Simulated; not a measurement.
# Counting the atoms in a cell of LaAu

LaAu (space group Cmcm, No. 63); a = 3.942 Å, b = 11.366 Å and c = 4.753 Å. This is the relaxed structure, by PBEsol.

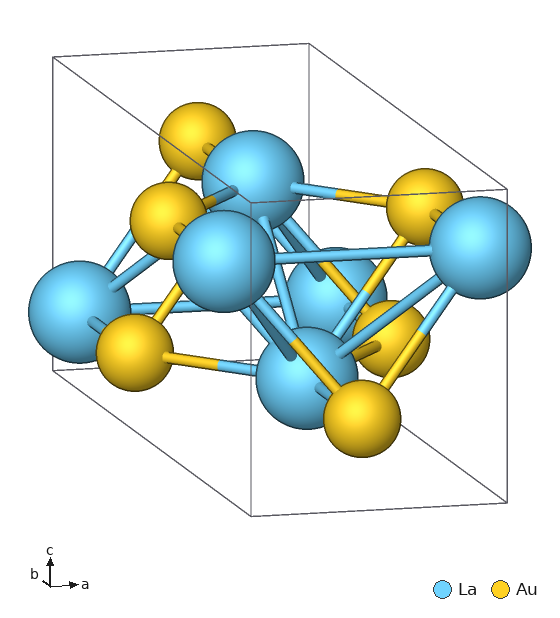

The picture shows more atoms than one cell owns: a corner is shared by eight cells, an edge by four and a face by two. That gives:

```
element      place  drawn  share of each  atoms
     La  on a face      4            1/2      2
     La     inside      2              1      2
     Au  on a face      4            1/2      2
     Au     inside      2              1      2
```

So the cell holds 4 La and 4 Au, which is four formula units of LaAu.

Its volume is 212.98 Å³ and the atoms in it weigh 1343.49 u, so the density is 1343.49 × 1.6605 / 212.98 = 10.47 g/cm³.

The structure is taken as given: this run doesn't tell whether it is the form that the compound takes at room conditions.

Measured cost: 3.3 min on 1 thread of Arm Neoverse V1, shared host (cell relaxation, PBEsol, LaAu, 4 atoms, k-mesh 10×10×8, cutoff 420 eV).
